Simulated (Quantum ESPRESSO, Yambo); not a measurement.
Two runs on LiF (Griceite).

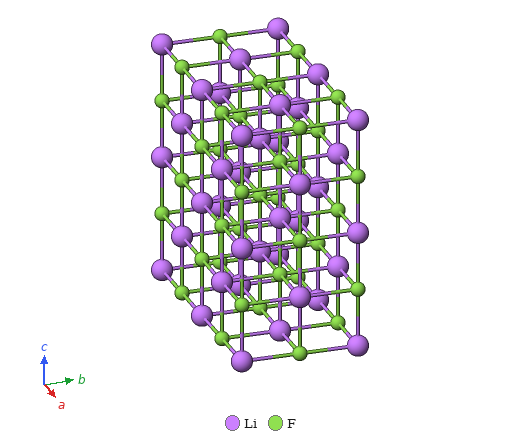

The structure (lithium purple, fluorine green). 2×1×2 conventional cells are drawn. Some periodic images of atoms are drawn too.

```
Li F
1.0
     0.00000    2.01400    2.01400
     2.01400    0.00000    2.01400
     2.01400    2.01400    0.00000
Li F
1 1
Direct
  0.00000 0.00000 0.00000
  0.50000 0.50000 0.50000
```

The cell and positions come from the Crystallography Open Database and are kept as given unless a step says otherwise.

The first (Yambo, G0W0 on PBE, norm-conserving files, 6×6×6 mesh, 73 bands, screening to 210.9 eV, Godby-Needs plasmon pole) moved the gap on the mesh from 9.11 eV to 13.31 eV.

**Question.** What gap does the second give (Yambo, evGW0 on PBE, norm-conserving files, 6×6×6 mesh, 73 bands, screening to 210.9 eV, Godby-Needs plasmon pole, carried to self-consistency)?

13.72 eV, that is +0.41 eV from the first. Updating the levels in G widens the gap a little.

Wall times in the study that this comes from, which may hold more runs than are used here (PBE, LiF, 2 atoms, cutoff 72 Ry), all on 4 MPI ranks of Arm Neoverse V1, shared host:

| program | run | k-mesh | bands | wall time |
| --- | --- | --- | --- | --- |
| Quantum ESPRESSO's pw.x | SCF | 8×8×8 | – | 2.1 s |
| Quantum ESPRESSO's pw.x | states at fixed density | 6×6×6 | 73 | 2.6 s |

Each time is that of one step. Some steps read the files of earlier runs, which need not all be listed here.

[Paths, hosts, dates, memory and timing lines, banners, echoed tables and standing remarks are left out of the program output.]

[Logs are printed without paths, hosts, clocks, repeated set-up lines and the standing remarks that a program may print on its own settings, such as how far it seeks lower states.]

[Runs of the session that timed out or met a known fault of the program may be left out.]

[Hosts, paths, dates, database ids (printed as entryN), source tags and the programs' standing remarks are cut or masked in the printed files.]

[This study's Quantum ESPRESSO runs used version 7.5.]
